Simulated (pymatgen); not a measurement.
# X-ray and neutron powder patterns of Co₆Mo₆C

Co₆Mo₆C, cubic, space group Fd3̄m (No. 227), with a = 10.865 Å (computed by DFT). Both patterns were computed from this one structure by kinematic theory, for Cu Kα radiation (1.5418 Å) and neutrons of 1.622 Å (nuclear scattering alone). The axis Q = 4π sin θ/λ doesn’t depend on the wavelength, so lines of the same planes stand at the same place.

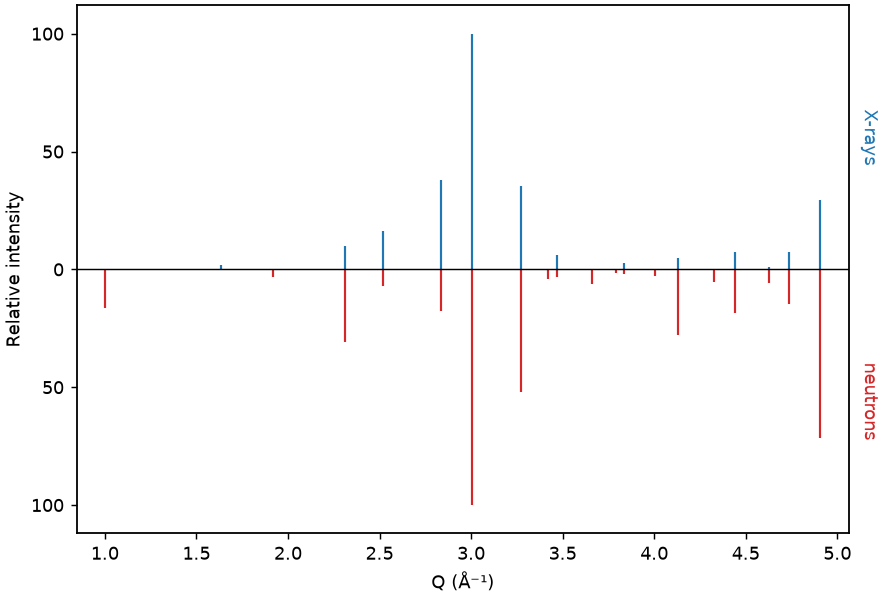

(511), at d = 2.091 Å, is the strongest line with both in the range shown. (822) goes from 29 % with X-rays to 72 % with neutrons. X-rays scatter from electrons, so Mo with 42 of them outweighs C with 6, and the atoms' scattering falls off towards high Q. Neutrons scatter from nuclei, without such a fall-off, and with scattering lengths that have nothing to do with the number of electrons: 6.7 fm for Mo, 2.5 fm for Co and 6.6 fm for C. The X-ray pattern was computed with B factors of 0.7 to 1.1 Å², the neutron pattern with the atoms at rest. Both patterns are scaled to their strongest line in the range shown; lines under about 1 % are missing. Whether Co₆Mo₆C takes this structure at room conditions isn't tested here.

Run times and hardware (pymatgen, Co6Mo6C), all on 1 thread of Arm Neoverse V1, shared host:

| run | wall time |
| --- | --- |
| X-ray powder pattern | 2.1 s |
| neutron powder pattern | 2.1 s |
